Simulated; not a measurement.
# GaSb: thermal expansion from first principles

GaSb, cubic, space group F4̄3m (No. 216), with a = 6.049 Å. Computed with LDA phonons from the program in the quasi-harmonic approximation.

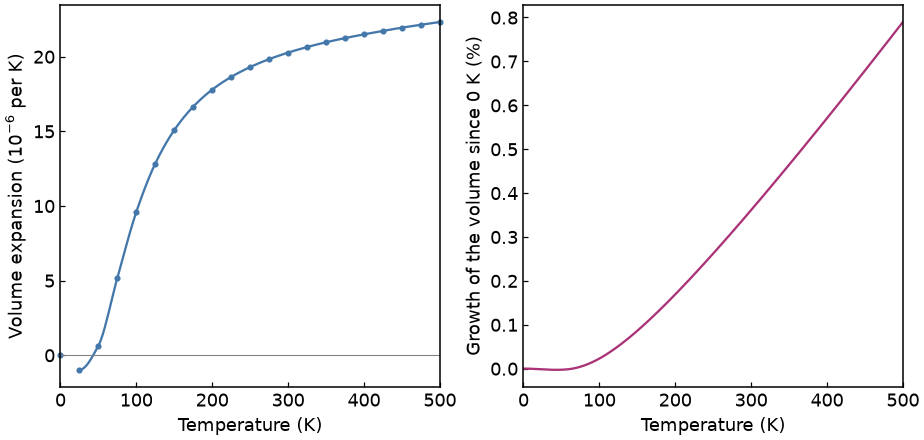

At 300 K the volume grows by 20.3 × 10⁻⁶ per kelvin, which is 6.8 × 10⁻⁶ for a length. Below about 40 K the coefficient is negative: there the crystal contracts as it warms. From 0 to 500 K the volume grows by 0.79 % in all. The quasi-harmonic approximation behind this lets the phonons depend on the volume and on nothing else, which fails near melting.

Measured cost: 5.5 min on 4 threads of Arm Neoverse V2, shared host (DFPT phonons, LDA, GaSb, 2 atoms, k-mesh 12×12×12, cutoff 420 eV, q-mesh 4×4×4).
